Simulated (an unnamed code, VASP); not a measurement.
# Cross-check of C (Diamond) between VASP and the unnamed code

One calculation is typed for both programs; each brings its own data sets and cutoff. How far apart do they land?

Program: the unnamed code. Level of theory: plane waves, with VASP 6.6.1 beside it; single point at LDA. Results are calculated unless marked as measured.

### 1. Set-up

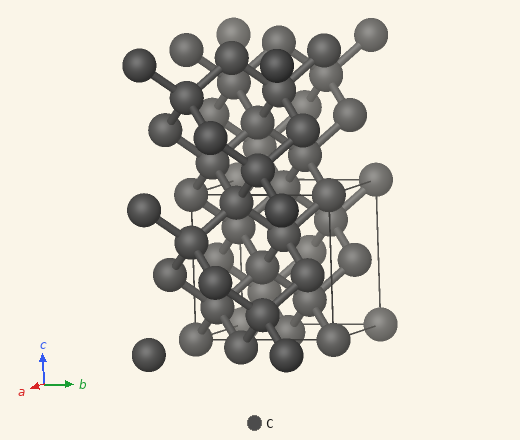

The starting structure, seen slightly off an axis (carbon dark grey). 2×1×2 cells are drawn. This picture shows the conventional cell, with its axes. Bonds to atoms that aren't drawn are left out. Some periodic images of atoms are drawn too.

Coordinates:

```xyz
2
Lattice="0.0000 1.7834 1.7834 1.7834 0.0000 1.7834 1.7834 1.7834 0.0000" Properties=species:S:1:pos:R:3 pbc="T T T"
C     2.6751    2.6751    2.6751
C     1.7834    1.7834    1.7834
```

### 2. VASP: single point, LDA

With cell and atoms fixed, the geometry can't cause a difference; cores, projectors, grids and the points listed under the comparison can.

Lines of VASP's logs that name or quote its potential files are left out.

Input file INCAR:

```
SYSTEM = C
PREC = Accurate
ENCUT = 420
EDIFF = 1E-08
NELM = 100
ISMEAR = 0
SIGMA = 0.01
LREAL = .FALSE.
ALGO = Normal
GGA = CA
NBANDS = 10
LORBIT = 11
LWAVE = .TRUE.
LCHARG = .FALSE.
KPAR = 4
```

Input file POSCAR:

```
C
1.0
    0.0000000000      1.7833700000      1.7833700000
    1.7833700000      0.0000000000      1.7833700000
    1.7833700000      1.7833700000      0.0000000000
C
2
Direct
    0.7500000000      0.7500000000      0.7500000000
    0.5000000000      0.5000000000      0.5000000000
```

Input file KPOINTS:

```
Automatic mesh
0
Gamma
6 6 6
0 0 0
```

PAW data sets: C (PBE family, release 64).

Run with:

```bash
$ mpirun -np 4 vasp_std
```

Numbers of over 12 decimals in the logs are rounded to 6 here.

What it wrote:

```text
[banner, memory and clock lines left out]
running    4 mpi-ranks, on    1 nodes
 distrk:  each k-point on    1 cores,    4 groups
 distr:  one band on    1 cores,    1 groups

 POSCAR found type information on POSCAR C
 POSCAR found :  1 types and       2 ions
|                                                                             |
|               ----> ADVICE to this user running VASP <----                  |
|                                                                             |
|     You enforced a specific xc type in the INCAR file but a different       |
|     [... a line on the potential file left out ...]
|     I HOPE YOU KNOW WHAT YOU ARE DOING!                                     |
|                                                                             |

 LDA part: xc-table for (Slater(with rela. corr.)+CA(PZ))
 , standard interpolation
 POSCAR, INCAR and KPOINTS ok, starting setup
 FFT: planning ... GRIDC
 FFT: planning ... GRID_SOFT
 FFT: planning ... GRID
 WAVECAR not read
 entering main loop
       N       E                     dE             d eps       ncg     rms          rms(c)
DAV:   1    -0.701497444711E+01   -0.70150E+01   -0.41268E+03   354   0.635E+02
DAV:   2    -0.208171891555E+02   -0.13802E+02   -0.13574E+02   430   0.111E+02
DAV:   3    -0.210146114687E+02   -0.19742E+00   -0.19707E+00   372   0.999E+00
DAV:   4    -0.210149398428E+02   -0.32837E-03   -0.32837E-03   350   0.506E-01
DAV:   5    -0.210149401689E+02   -0.32606E-06   -0.32608E-06   372   0.148E-02    0.556E+00
DAV:   6    -0.204519419815E+02    0.56300E+00   -0.31770E-01   328   0.414E+00    0.324E+00
DAV:   7    -0.202540306574E+02    0.19791E+00   -0.37691E-01   340   0.452E+00    0.712E-01
DAV:   8    -0.202538043476E+02    0.22631E-03   -0.72515E-03   334   0.746E-01    0.245E-02
DAV:   9    -0.202537949679E+02    0.93797E-05   -0.27062E-05   352   0.423E-02    0.183E-02
DAV:  10    -0.202537964797E+02   -0.15118E-05   -0.15383E-06   356   0.107E-02    0.410E-03
DAV:  11    -0.202537964342E+02    0.45510E-07   -0.52733E-08   374   0.187E-03    0.618E-04
DAV:  12    -0.202537964295E+02    0.46389E-08   -0.10312E-09   186   0.309E-04
   1 F= -.20253796E+02 E0= -.20253796E+02  d E =-.143167E-17
 writing wavefunctions
```

OUTCAR, selected parts (step 2):

```text
ion  position               nearest neighbor table
   1  0.750  0.750  0.750-   2 1.54   2 1.54   2 1.54   2 1.54
   2  0.500  0.500  0.500-   1 1.54   1 1.54   1 1.54   1 1.54

  LATTYP: Found a face centered cubic cell.
 ALAT       =     3.5667400000

 Subroutine GETGRP returns: Found 48 space group operations
 (whereof 24 operations were pure point group operations)

The static configuration has the point symmetry T_d .
 The point group associated with its full space group is O_h .

 Found     16 irreducible k-points:

   k-points           NKPTS =     16   k-points in BZ     NKDIM =     16   number of bands    NBANDS=     10

   dimension x,y,z NGX =    18 NGY =   18 NGZ =   18
   dimension x,y,z NGXF=    36 NGYF=   36 NGZF=   36

   ENCUT  =  420.0 eV  30.87 Ry    5.56 a.u.   4.21  4.21  4.21*2*pi/ulx,y,z

   NELECT =       8.0000    total number of electrons

 k-points in reciprocal lattice and weights: Automatic mesh
   0.00000000  0.00000000  0.00000000       0.005
   0.16666667  0.00000000  0.00000000       0.037
   0.33333333  0.00000000  0.00000000       0.037
   0.50000000  0.00000000  0.00000000       0.019
   0.16666667  0.16666667  0.00000000       0.028
   0.33333333  0.16666667  0.00000000       0.111
   0.50000000  0.16666667  0.00000000       0.111
  -0.33333333  0.16666667  0.00000000       0.111
  -0.16666667  0.16666667  0.00000000       0.056
[...]
-0.33333333  0.33333333  0.16666667       0.111
  -0.33333333  0.50000000  0.16666667       0.056

 average (electrostatic) potential at core
       1 -45.3661       2 -45.3661

 E-fermi :   9.5718

 k-point     1 :       0.0000    0.0000    0.0000
  band No.  band energies     occupation
      1     -11.8265      2.00000
      2       9.5155      2.00000
      3       9.5155      2.00000
      4       9.5155      2.00000
      5      15.0484      0.00000
      6      15.0484      0.00000
      7      15.0484      0.00000
      8      23.0688      0.00000
      9      28.5028      0.00000
    ...

 k-point     2 :       0.1667    0.0000    0.0000
  band No.  band energies     occupation
      1     -11.0603      2.00000
      2       5.7787      2.00000
      3       8.4835      2.00000
      4       8.4835      2.00000
      5      16.3894      0.00000
      6      16.3894      0.00000
      7      16.9002      0.00000
      8      23.5825      0.00000
      9      29.4743      0.00000
    ...

 k-point     3 :       0.3333    0.0000    0.0000
  band No.  band energies     occupation
      1      -8.8086      2.00000
      2       0.1901      2.00000
      3       7.1879      2.00000
      4       7.1879      2.00000
      5      17.7257      0.00000
      6      17.7257      0.00000
      7      18.1920      0.00000
      8      24.6000      0.00000
      9      30.1739      0.00000
    ...

  Total       -0.9967409     -0.9967409     -0.9967409     -0.0000000     -0.0000000     -0.0000000
  in kB     -140.7791985   -140.7791985   -140.7791985     -0.0000000     -0.0000000     -0.0000000
  external PRESSURE =    -140.7791985 kB  Pullay stress =       0.0000000 kB

  energy-cutoff  :      420.00
  volume of cell :       11.34
      direct lattice vectors                 reciprocal lattice vectors
     0.000000000  1.783370000  1.783370000    -0.280368067  0.280368067  0.280368067
     1.783370000  0.000000000  1.783370000     0.280368067 -0.280368067  0.280368067
     1.783370000  1.783370000  0.000000000     0.280368067  0.280368067 -0.280368067

 POSITION                                       TOTAL-FORCE (eV/Angst)
 -----------------------------------------------------------------------------------
      2.67505      2.67505      2.67505        -0.000000     -0.000000     -0.000000
      1.78337      1.78337      1.78337         0.000000      0.000000      0.000000
 -----------------------------------------------------------------------------------
    total drift:                                0.000000     -0.000000      0.000000

  FREE ENERGIE OF THE ION-ELECTRON SYSTEM (eV)
  ---------------------------------------------------
  free  energy   TOTEN  =       -20.2537964295 eV

  energy  without entropy=      -20.2537964295  energy(sigma->0) =      -20.25379643

 total charge
# of ion       s       p       d       tot
------------------------------------------
    1        0.814   1.756   0.000   2.570
    2        0.814   1.756   0.000   2.570
--------------------------------------------------
tot          1.628   3.511   0.000   5.140

[... 3 further parts left out ...]
```

The run ends at a pressure of -14.08 GPa.

### 3. The unnamed code: single point, LDA

The unnamed code runs on its default PAW (the set named soft_2) files.

The same cell, functional (in two slightly different forms), mesh and smearing now go to the unnamed code, which takes its cutoff from its data sets.

Input file input.yaml:

```yaml
crystal:
  lattice:
    - [0.0, 1.78337, 1.78337]
    - [1.78337, 0.0, 1.78337]
    - [1.78337, 1.78337, 0.0]
  atoms:
    - { symbol: C, position: [0.75, 0.75, 0.75] }
    - { symbol: C, position: [0.5, 0.5, 0.5] }
hamiltonian:
  xc: lda
  pseudopotentials: { kind: paw }
kpoints:
  mp_grid: { grid: [6, 6, 6] }
scf:
  occupations: { method: gaussian, width: 0.01 }
  n_extra_bands: 4
output:
  forces: true
  stress: true
  eigenvalues: true
  write_density: true
  write_potential: true
  elf: true
  volumetric_format: npy
```

Run with:

```bash
$ dft run input.yaml --threads 2 --pin off --max-ram 4608MiB --backend cpu --events-out ev --progress --plain --runs-dir out
```

What it wrote:

```text
scf.n_extra_bands = 4 over 4 filled bands (N_el = 8.0): the run solves 8 bands
Engine: dft, aarch64-unknown-linux-gnu
Pseudopotentials: kind: paw
Pseudopotential: C, paw, valence charge 4, recommended cutoff 420 eV (normal), C.paw
Functional definition: SPW92
  exchange = slater_x
  correlation = pw_c
Crystal: 2 atoms, lattice volume = 11.344 Å³
Basis set: ecut = 420 eV, 229 PW (Γ)
Bands: 8, of which v1, the nominal top of the filled ones, is band 4 counted from 1 (3 counted from 0)
Symmetry: 48 space group operations
Space group: Fd-3m (ITA 227), of the structure as read, at distance tolerance 2.2e-5 Å
k-points: 16 of 216
Non-local potential: C, projectors of the file, l = 0: 2, l = 1: 2, l = 2: 1
PAW form: soft (Blöchl's): semilocal exchange-correlation on the pseudo side does not see the compensation charge
PAW frozen core: C, regenerated for the run's functional, and the local potential with it (the file was generated under x = pbe(κ = 0.804, μ = 0.219515), c = pbe(β = 0.066725))
PAW one-centre angular grid: C, 110 points (default); XC on 64 Gauss nodes
Initial density: superposition of atomic densities (neutral atoms: chi_scale 0, normalization atom), corrected by the library's trained network
Initial wavefunctions: pseudopotential atomic-orbital guess
Functional: x = slater, c = lda
SCF iter   1: F=—  HF=-485.962702 eV  |F-HF|=—  |Δ(HF+E_count)|=         —  Δρ=7.10e-3  dr2=1.91e-3  ethr=1.77e-3  ⟨swp⟩=5.1  Hψ=834  notcnv=0
preconditioner: auto → none  [insulator: Δε(μ)=4.122 eV  Ē_g=19.484 eV  σ=0.010 eV  W_gap=1.00  n_scr=0 (ndim 8)  ℏωp=31.2 eV  f_vac=0.000  D(μ)=0.00/eV (n_scr^D=0)  ε∞_Penn≈3.6]
SCF iter   2: F=—  HF=-485.962213 eV  |F-HF|=—  |Δ(HF+E_count)|=   4.89e-4  Δρ=3.33e-3  dr2=4.25e-4  ethr=2.39e-5  ⟨swp⟩=1.8  Hψ=278  notcnv=0
SCF iter   3: F=—  HF=-485.962094 eV  |F-HF|=—  |Δ(HF+E_count)|=   1.19e-4  Δρ=1.04e-4  dr2=1.13e-6  ethr=5.31e-6  ⟨swp⟩=2.0  Hψ=189  notcnv=0
SCF iter   4: F=—  HF=-485.962093 eV  |F-HF|=—  |Δ(HF+E_count)|=   1.16e-6  Δρ=2.09e-5  dr2=2.59e-8  ethr=1.41e-8  ⟨swp⟩=2.6  Hψ=190  notcnv=0
iter 5 did not close the SCF: its close was put off for the readings that it lacked (scf_convergence_deferred on its scf_iter line)
SCF iter   5: F=-485.962093 eV  HF=-485.962093 eV  |F-HF|=5.61e-10  |Δ(HF+E_count)|=   2.97e-9  Δρ=3.63e-6  dr2=9.46e-10  ethr=3.24e-10  ⟨swp⟩=2.8  Hψ=196  notcnv=0
SCF iter   6: F=-485.962093 eV  HF=-485.962093 eV  |F-HF|=4.83e-12  |Δ(HF+E_count)|=  4.32e-10  Δρ=5.92e-7  dr2=1.33e-11  ethr=1.18e-11  ⟨swp⟩=3.7  Hψ=530  notcnv=0
SCF 1 converged in 6 iterations: F = -485.962093 eV  dr2 = 1.33e-11
  greatest PAW one-centre occupation: 0.635 electrons in one spin orbital (limit 2), on the C atom at site 1 (counted from 0), in its partial waves of l = 0
SCF converged after 6 iterations
Free energy (F): -485.962093 eV
Harris-Foulkes:  -485.962093 eV  (|F-HF|=4.83e-12)
Internal energy: -485.962093 eV  (E = F + TS)
E sigma→0 (E₀):  -485.962093 eV
Fermi energy:    15.128056 eV
--- Per-component energies (eV) ---
  E_band       = 33.252482
  E_kinetic    = 184.495228
  E_local      = -124.388539  (includes V_loc(G=0)·N_el)
  E_nonlocal   = 55.362717
  E_hartree    = 26.579797
  E_xc         = -96.662815
  E_vxc        = -120.320630  (∫ρ·V_xc dr)
  E_paw        = -183.512803  (= ΣΔE_a)
  E_vpaw       = -15.055888  (= ΣTr[D̂ρ^β])
  E_aug_tail   = 0.000021  (compensation charges beyond the density's cutoff)
  E_ewald      = -347.961363
  E_core_change = 0.125665  (= ΣΔE_core)
  E_smearing   = -0.000000  (= −TS)
  E_closure    = 0.000000  (closes the sum)
  Σ components = -485.962093   (vs F -485.962093, Δ=0.00e0)
--- Forces (eV/Å), atoms counted from 1 ---
  atom   1  C     -0.00000000    -0.00000000     0.00000000
  atom   2  C      0.00000000     0.00000000    -0.00000000
  max |Σ_I F_I| component: 3.70e-17 eV/Å
--- Stress (GPa, compression-positive) ---
      -13.076908      -0.000000       0.000000
        0.000000     -13.076908       0.000000
       -0.000000       0.000000     -13.076908
  P = ⅓ Tr σ = -13.0769 GPa (-130.769 kbar)
--- Band table (eV; the first three rows and the last of 16) ---
  k-point 0: bands = ["-8.2635", "13.0655", "13.0655", "13.0655", "18.6039", "18.6039", "18.6039", "26.5627"]
  k-point 1: bands = ["-7.4975", "9.3416", "12.0407", "12.0407", "19.9369", "19.9369", "20.4389", "27.0789"]
  k-point 2: bands = ["-5.2461", "3.7555", "10.7466", "10.7466", "21.2704", "21.2704", "21.7256", "28.1033"]
  k-point 15: bands = ["1.0138", "1.0138", "5.2295", "5.2295", "21.2022", "21.2022", "27.4588", "27.4588"]
```

The job ended after 0.79 s (2 threads of Arm Neoverse V1, shared host; peak memory 0.23 GiB).

Reading the cycles: dr2 is the Hartree energy of the density residual (eV), the measure of convergence; HF is the Harris–Foulkes estimate of the energy, which meets the free energy F at convergence.

The run ends at a pressure of -13.08 GPa.

### 4. Side by side

Known differences besides the PAW data sets themselves: the two LDA forms differ slightly; the unnamed code makes its cores anew for this functional, VASP keeps those of its PBE data sets. Total energies have different zeros and are not compared.

Both answers:

| quantity | unnamed code | VASP | difference |
| --- | --- | --- | --- |
| pressure (GPa) | -13.08 | -14.08 | +1.00 |
| gap on the k mesh (eV) | 4.125 | 4.113 | +0.012 |

The unnamed code's pressure holds a Pulay correction of 1.29 GPa; VASP's holds none.

### 5. What moves the difference

The difference is large enough to ask for its cause, so further runs change the set-up of one program at a time, as the table lists.

| run | difference in pressure (GPa) |
| --- | --- |
| as above | 1.0 |
| cores kept as stored, as VASP does, whose cores stay as stored | 1.6 |
| unnamed code's larger PAW set (cutoff 800 eV) | 1.2 |
| norm-conserving potentials (cutoff 1116 eV) | 3.2 |

Wall times of the further runs, in the table's order: the unnamed code 0.2 s, the unnamed code 0.42 s and the unnamed code 0.35 s, on 2 threads of Arm Neoverse V1, shared host.

### 6. Results

* difference in pressure (single point, LDA): 1.0 GPa

The difference in pressure is 1.0 GPa (single point, LDA), at about the 1 GPa picked in this series as the mark of a large difference. For single point, LDA: no further run halves the difference in pressure (one raises it to 3.2 GPa); only the unnamed code's side was varied. How closely two codes agree says nothing of how well the functional describes the real material.

[Lines on the potential files, build, host, timing and source positions are cut from VASP's logs without a mark.]

[Logs are printed without paths, hosts, clocks, repeated set-up lines and the standing remarks that a program may print on its own settings, such as how far it seeks lower states.]

[Hosts, paths, dates, database ids (printed as entryN), source tags and the programs' standing remarks are cut or masked in the printed files.]
